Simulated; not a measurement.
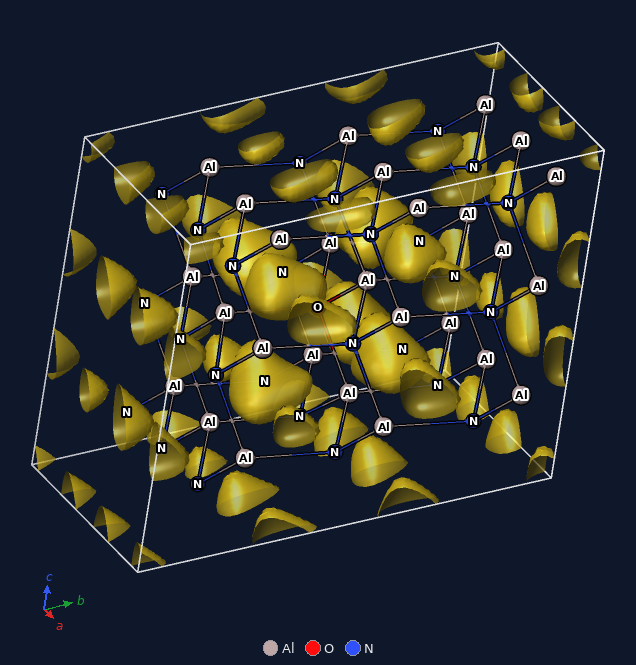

Figure 1: O on a nitrogen site in AlN (54-site supercell, charge +1 at the neutral defect's positions). Change of density from the neutral defect, for each electron removed, positive where density is lost: yellow surfaces at +0.005, none at −0.005 1/Å³, in the supercell (defect at the centre) seen slightly off an axis (the regions close to the nuclei are left out). Cores are masked to 0.8 Å (Al), 0.6 Å (O) and 0.6 Å (N).

Host space group F-43m; k mesh 2×2×2, Gaussian smearing of 0.05 eV; spin-polarised; the charge is compensated by a uniform background, with no correction for the cell's size. The host cell comes from a database of computed structures, not from a measurement. Periodic copies of the defect are only 9.3 Å apart, so its states may overlap. The defect started at one place with small seeded moments; other sites and spin states weren't tried.

All numbers below come from DFT PBE, scalar-relativistic, plane waves, PAW.

Core electrons are frozen (PAW), so the fields are smoothed inside the atomic spheres.

Where does the charge come from or go?

Answer. The map is the change of the whole density, so it holds the host's screening as well as the carrier: about 10 % of it stands above the even share that like atoms far from the site hold, and under 10 % lies on the five atoms within 2.0 Å of the site, out of 54.
Shares are sums over atomic cells sized by the Bader volumes.
Neither charge state keeps a moment in this calculation; in the one with an odd electron count both spins share partly filled bands, which isn't shown to be the ground state.
The neutral cell has no gap at its Fermi level: its highest electrons sit in a partly filled band, so moments needn't be whole; PBE's narrow gaps, its spreading of carriers and the small cell can add to this.

Run times: 6 min (charged defect), 2.9 s (perfect supercell) and 6.1 min (neutral defect), on 4 threads of Intel(R) Xeon(R) Platinum 8259CL CPU @ 2.50GHz (Skylake/Cascade Lake) (shared host).
